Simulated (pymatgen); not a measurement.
# Powder pattern of In₂Te₃

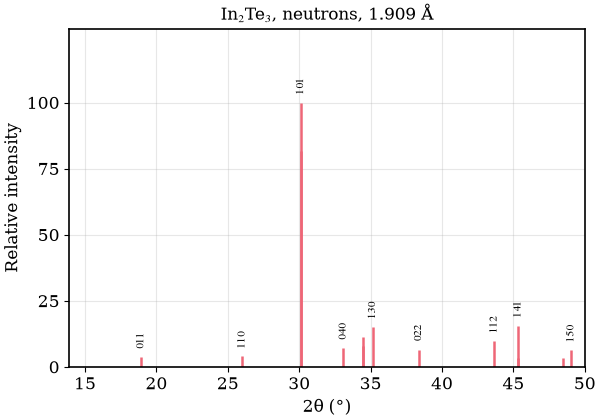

In₂Te₃ (space group Imm2, No. 44); a = 4.474 Å, b = 13.414 Å and c = 6.449 Å (computed by DFT). This is a computed pattern, not a measured one: kinematic neutron intensities for neutrons of 1.909 Å from 0° to 50°, with the atoms at rest, nuclear scattering alone. Lines under 2 % of the strongest are left out.

The strongest line is (101) at 2θ = 30.10°, which by Bragg's law belongs to a spacing of 3.676 Å. The next strongest, (031) at 30.11°, reaches 82 % of it. No line with an odd h + k + l appears, since the cell is body-centred. The first line, (011) at 18.91°, comes from the widest-spaced planes that reflect noticeably, 5.812 Å apart.

Cost of the run (pymatgen, neutron powder pattern, In2Te3): 1.5 s of wall time on 1 thread of Arm Neoverse V1, shared host.
